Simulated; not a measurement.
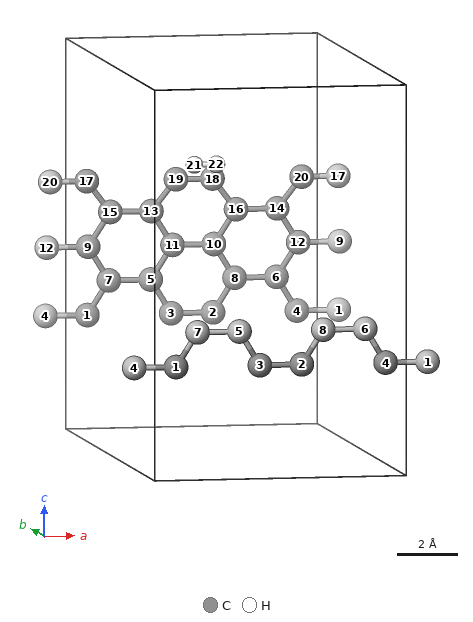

Figure 1. The structure (ball-and-stick view of the cell of the calculation, with the vacuum cut short, seen slightly off an axis; neighbours outside the cell are drawn fainter; atoms are numbered from 1 in the order of the input). Near neighbours in the crystal (not all of them lie inside the picture): C has 2 C at 1.24 to 1.42 Å; C has 3 C at 1.39 to 1.44 Å; H has 1 H at 0.75 Å.

Run report: C10H, single-point calculation (part 1 of 2)

System: C10H (slab, 22 atoms in the cell).
Method: DFT PBE, scalar-relativistic, plane waves, PAW, PAW set soft_1, no spin polarisation.

The structure derives from a Materials Project entry. Figures and captions count atoms from 1; the log counts them from 0 in places.

**Input**
```yaml
crystal:
  lattice:
    - [8.543671541, 0.0, 0.0]
    - [-2.1359178852, 8.6110540228, 0.0]
    - [0.0, 0.0, 22.7788015587]
  atoms:
    - { symbol: C, position: [0.0782061927, 0.9794914374, 0.1756018634] }
    - { symbol: C, position: [0.5782061927, 0.9794914374, 0.1756018634] }
    - { symbol: C, position: [0.411539526, 0.9794914374, 0.1756018634] }
    - { symbol: C, position: [0.911539526, 0.9794914374, 0.1756018634] }
    - { symbol: C, position: [0.323079052, 0.9589828748, 0.2291807119] }
    - { symbol: C, position: [0.823079052, 0.9589828748, 0.2291807119] }
    - { symbol: C, position: [0.1564123854, 0.9589828748, 0.2291807119] }
    - { symbol: C, position: [0.6564123854, 0.9589828748, 0.2291807119] }
    - { symbol: C, position: [0.0669021191, 0.9383827998, 0.2826780623] }
    - { symbol: C, position: [0.5669021191, 0.9383827998, 0.2826780623] }
    - { symbol: C, position: [0.4022889535, 0.9383826011, 0.2826780666] }
    - { symbol: C, position: [0.9022889535, 0.9383826011, 0.2826780666] }
    - { symbol: C, position: [0.3111130358, 0.917668626, 0.3364248459] }
    - { symbol: C, position: [0.8111130358, 0.917668626, 0.3364248459] }
    - { symbol: C, position: [0.1477209834, 0.9176686383, 0.3364247639] }
    - { symbol: C, position: [0.6477209834, 0.9176686383, 0.3364247639] }
    - { symbol: C, position: [0.0473696299, 0.8987954532, 0.3853929922] }
    - { symbol: C, position: [0.5473696299, 0.8987954532, 0.3853929922] }
    - { symbol: C, position: [0.4020260968, 0.8987947219, 0.3853934781] }
    - { symbol: C, position: [0.9020260968, 0.8987947219, 0.3853934781] }
    - { symbol: H, position: [0.2399151377, 0.232128299, 0.4613407981] }
    - { symbol: H, position: [0.3276994113, 0.232128299, 0.4613407981] }
basis:
  ecutwfc: 420
kpoints:
  mp_grid: { grid: [4, 3, 1] }
hamiltonian:
  xc: pbe
  pseudopotentials: { kind: paw, paw: { folder: soft_1 } }
scf:
  occupations: { method: gaussian, width: 0.1 }
output:
  forces: true
  eigenvalues: true
  write_density: true
  write_potential: true
  elf: true
  volumetric_format: npy
efield:
  axis: 3
  dipole_correction: true
  ramp_width: 0.04
```

Machine: 2 threads of Arm Neoverse N1, 98 GiB of memory available, shared host.

Command:
```bash
dft run input.yaml --threads 2 --pin off --max-ram 6144MiB --backend cpu --events-out ev --progress --plain --runs-dir out
```

**What the program printed**
```
Engine: dft, aarch64-unknown-linux-gnu
Pseudopotentials: kind: paw
Pseudopotential: C, paw, valence charge 4, recommended cutoff 420 eV (normal), [file]
Pseudopotential: H, paw, valence charge 1, recommended cutoff 420 eV (normal), [file]
Functional definition: PBE
  parameter kappa = 0.804
  parameter beta = 0.06672455060314922
  exchange = pbe_x(kappa = kappa, mu = beta*pi^2/3)
  correlation = pbe_c(beta = beta)
Crystal: 22 atoms, lattice volume = 1675.837 Å³
Basis set: ecut = 420 eV, 32781 PW (Γ), exchange–correlation on 120×120×320 points (8 copies of the dense FFT grid, shifted against one another)
Bands: 63, of which v1, the nominal top of the filled ones, is band 41 counted from 1 (40 counted from 0)
Symmetry: 1 space group operations
Space group: P1 (ITA 1), of the structure as read, at distance tolerance 1.2e-4 Å
k-points: 7 of 12 (time reversal used)
Non-local potential: C, projectors of the file, l = 0: 2, l = 1: 2, l = 2: 1
Non-local potential: H, projectors of the file, l = 0: 2, l = 1: 1
PAW form: soft (Blöchl's): semilocal exchange-correlation on the pseudo side does not see the compensation charge
PAW one-centre angular grid: C, 110 points (default); XC on 64 Gauss nodes
PAW one-centre angular grid: H, 110 points (default); XC on 64 Gauss nodes
Initial wavefunctions: pseudopotential atomic-orbital guess
Functional: x = pbe(κ = 0.804, μ = 0.2195149727645171), c = pbe(β = 0.06672455060314922)
SCF iter   1: F=—  HF=-5044.518223 eV  |F-HF|=—  |Δ(HF+E_count)|=         —  Δρ=4.41e-2  dr2=3.20e1  ethr=3.10e-3  p=-0.000 e·Å  D=-2.07e-7 V/Å  ΔV_dip=0.00 eV  dr2_dipole=4.46e-3  V_vac-E_F(+/−)=8.28/8.28 eV  ⟨swp⟩=12.3  Hψ=2936  notcnv=0  defer=44
efield: sawtooth ramp at fractional position 0.7985 (placed from the atoms, in the widest stretch of the axis that holds none; the zero of the levels goes with the place), width 0.0400; the density the first Hamiltonian is built on has a dipole p = -0.000 e·Å; the dipole correction subtracts the counter field D = -2.07e-7 V/Å, which shifts the + side's vacuum level by +0.00 eV against the − side's; the planar-averaged density in the ramp window peaks in size at 4.6e-7 e/Å³
preconditioner: auto → LDOS  [metal: Δε(μ)=0.045 eV  Ē_g=12.487 eV  σ=0.100 eV  W_gap=0.25  n_scr=130 (ndim 8)  ℏωp=7.5 eV  f_vac=0.772  D(μ)=5.56/eV (n_scr^D=8)  β→1.0]
SCF iter   2: F=—  HF=-5032.699250 eV  |F-HF|=—  |Δ(HF+E_count)|=    1.18e1  Δρ=1.72e-2  dr2=5.99e0  ethr=3.10e-3  p=0.860 e·Å  D=9.29e-2 V/Å  ΔV_dip=-2.12 eV  dr2_dipole=4.42e-1  V_vac-E_F(+/−)=4.31/6.42 eV  ⟨swp⟩=3.3  Hψ=1098  notcnv=0  defer=119
SCF iter   3: F=—  HF=-5031.562025 eV  |F-HF|=—  |Δ(HF+E_count)|=    1.14e0  Δρ=4.03e-3  dr2=5.51e-1  ethr=3.10e-3  p=0.342 e·Å  D=3.69e-2 V/Å  ΔV_dip=-0.84 eV  dr2_dipole=1.44e-2  V_vac-E_F(+/−)=5.48/6.32 eV  ⟨swp⟩=3.0  Hψ=882  notcnv=0  defer=109
SCF iter   4: F=—  HF=-5031.440968 eV  |F-HF|=—  |Δ(HF+E_count)|=   1.21e-1  Δρ=2.04e-3  dr2=1.14e-1  ethr=6.72e-4  p=0.313 e·Å  D=3.38e-2 V/Å  ΔV_dip=-0.77 eV  dr2_dipole=9.12e-4  V_vac-E_F(+/−)=5.49/6.26 eV  ⟨swp⟩=2.7  Hψ=632  notcnv=0  defer=109
SCF iter   5: F=—  HF=-5031.416267 eV  |F-HF|=—  |Δ(HF+E_count)|=   2.47e-2  Δρ=5.10e-4  dr2=7.94e-3  ethr=1.40e-4  p=0.299 e·Å  D=3.23e-2 V/Å  ΔV_dip=-0.74 eV  dr2_dipole=3.29e-4  V_vac-E_F(+/−)=5.47/6.20 eV  ⟨swp⟩=2.6  Hψ=831  notcnv=0  defer=109
SCF iter   6: F=—  HF=-5031.415618 eV  |F-HF|=—  |Δ(HF+E_count)|=   6.49e-4  Δρ=1.54e-4  dr2=1.04e-3  ethr=9.68e-6  p=0.289 e·Å  D=3.12e-2 V/Å  ΔV_dip=-0.71 eV  dr2_dipole=2.14e-4  V_vac-E_F(+/−)=5.47/6.18 eV  ⟨swp⟩=2.3  Hψ=569  notcnv=0  defer=109
SCF iter   7: F=—  HF=-5031.415681 eV  |F-HF|=—  |Δ(HF+E_count)|=   6.34e-5  Δρ=4.50e-5  dr2=8.98e-5  ethr=1.26e-6  p=0.278 e·Å  D=3.00e-2 V/Å  ΔV_dip=-0.68 eV  dr2_dipole=1.89e-5  V_vac-E_F(+/−)=5.48/6.17 eV  ⟨swp⟩=2.1  Hψ=512  notcnv=0  defer=109
SCF iter   8: F=—  HF=-5031.415620 eV  |F-HF|=—  |Δ(HF+E_count)|=   6.12e-5  Δρ=2.22e-5  dr2=1.16e-5  ethr=1.10e-7  p=0.273 e·Å  D=2.95e-2 V/Å  ΔV_dip=-0.67 eV  dr2_dipole=2.16e-7  V_vac-E_F(+/−)=5.49/6.16 eV  ⟨swp⟩=2.0  Hψ=516  notcnv=0  defer=109
SCF iter   9: F=—  HF=-5031.415623 eV  |F-HF|=—  |Δ(HF+E_count)|=   3.46e-6  Δρ=7.52e-6  dr2=1.18e-6  ethr=1.42e-8  p=0.273 e·Å  D=2.94e-2 V/Å  ΔV_dip=-0.67 eV  dr2_dipole=9.25e-10  V_vac-E_F(+/−)=5.49/6.16 eV  ⟨swp⟩=2.0  Hψ=597  notcnv=0  defer=109
SCF iter  10: F=—  HF=-5031.415624 eV  |F-HF|=—  |Δ(HF+E_count)|=   8.34e-7  Δρ=4.09e-6  dr2=3.84e-7  ethr=1.44e-9  p=0.273 e·Å  D=2.94e-2 V/Å  ΔV_dip=-0.67 eV  dr2_dipole=7.05e-11  V_vac-E_F(+/−)=5.49/6.16 eV  ⟨swp⟩=2.0  Hψ=569  notcnv=0  defer=109
SCF iter  11: F=-5031.415625 eV  HF=-5031.415624 eV  |F-HF|=1.14e-7  |Δ(HF+E_count)|=   1.32e-7  Δρ=1.04e-6  dr2=2.00e-8  ethr=1.22e-10  p=0.273 e·Å  D=2.94e-2 V/Å  ΔV_dip=-0.67 eV  dr2_dipole=4.08e-11  V_vac-E_F(+/−)=5.49/6.16 eV  ⟨swp⟩=35.4  Hψ=5355  notcnv=0
SCF 1 converged in 11 iterations: F = -5031.415625 eV  dr2 = 2.00e-8
  greatest PAW one-centre occupation: 0.685 electrons in one spin orbital (limit 2), on the C atom at site 16 (counted from 0), in its partial waves of l = 0
```

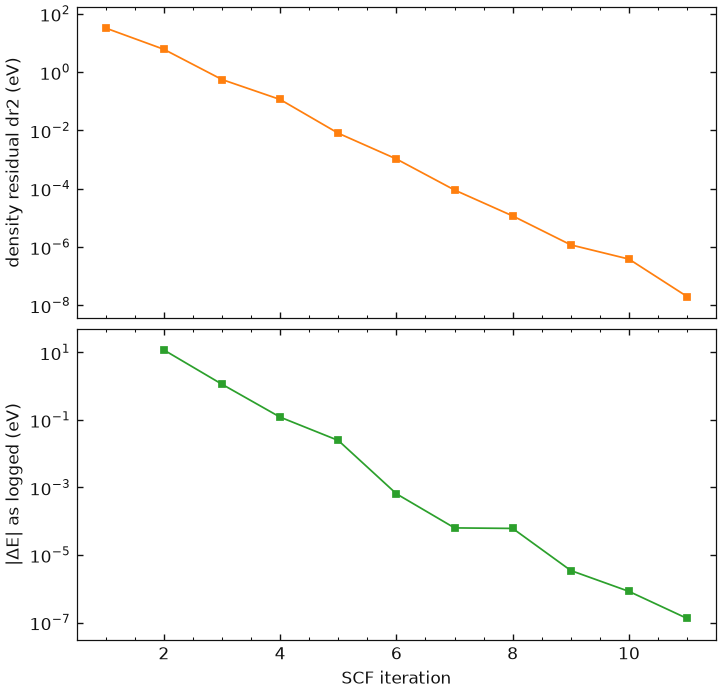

Figure 2. Convergence of the self-consistent field: density residual dr2 and size of the energy change against the SCF iteration. The residual falls at every step.

```
WARN: The output density's exchange-correlation potential varies sharply where the density is thin. Do not read a vacuum level from v_tot or v_xc, or from such a field of the output density. On a cell that repeats whose density bears no net charge and no dipole along the vacuum's axis use v_es (v_loc + v_h of the components); under efield.dipole_correction with no amplitude use v_es + v_field, which holds any external_charges[].barrier, or the levels of the report's work_function block, which leave it out; under a non-zero efield.amplitude the vacuum is tilted and has no level; on a cell that repeats and bears such a dipole with no correction it is tilted too, and efield.dipole_correction with no amplitude gives each side of its ramp a level where efield: is served; in a cell that repeats whose density bears a net charge (total_charge, or a fill off its count) it is curved and has none; of a slab under crystal.periodic whose density bears no net charge use v_es, which has a level on each side, short of where the two are joined; of another it falls or rises all the way out and has none; of a slab beside external_charges read slab_vacuum_level instead, which it has where they leave it neutral. The grid or the basis barely resolves most such structure, and the values can differ between equally converged runs; as a rule a tighter scf.convergence.dr2_threshold does not remove it. Where the density itself ripples (under the LDA too) a higher basis.ecutwfc lessens it. The files hold the spikes' plane waves up to the density's cutoff. Files: v_tot_of_output_density and the like, and their columns of v_z.tsv (output.write_potential); v_xc_of_output_density and the like, and their columns of v_comp_z.tsv (output.write_potential_components). Measured: with its Gaussian average of σ = 0.25 Å subtracted twice, the exchange-correlation potential is over 0.1 eV at 4446 of the grid points where the equally averaged density (valence and model cores) is under 1e-3 e/Å³, and 1.36 eV at the most among them, at an averaged density of 2.4e-4 e/Å³. The input density's (outcome.potential() and, of a run that writes arrays, v_tot and v_xc) is over 0.1 eV, so measured, at 4415 points of its own thin density, 1.36 eV at the most. See output.write_potential in the manual, Limitations
SCF converged after 11 iterations
Free energy (F): -5031.415625 eV
Harris-Foulkes:  -5031.415624 eV  (|F-HF|=1.14e-7)
Internal energy: -5031.408339 eV  (E = F + TS)
E sigma→0 (E₀):  -5031.411982 eV
Entropy (-TS):   -0.007285 eV (-0.331 meV/atom)
Fermi energy:    -4.444162 eV
Dipole field:    D = 0.029439 V/Å  (p = 0.272644 e·Å, saw-weighted, corrected)
Work function:   Φ+ = 5.4930 eV   Φ− = 6.1636 eV
Levels:          The Fermi level and band energies are counted from a zero that moves with the ramp; work functions are not
```

Cost: the PBE single point behind this (22 atoms in its input) needed 1.9 min of wall time on 2 threads of Arm Neoverse N1. The machine was shared, so the time is rough. The program was a development build.
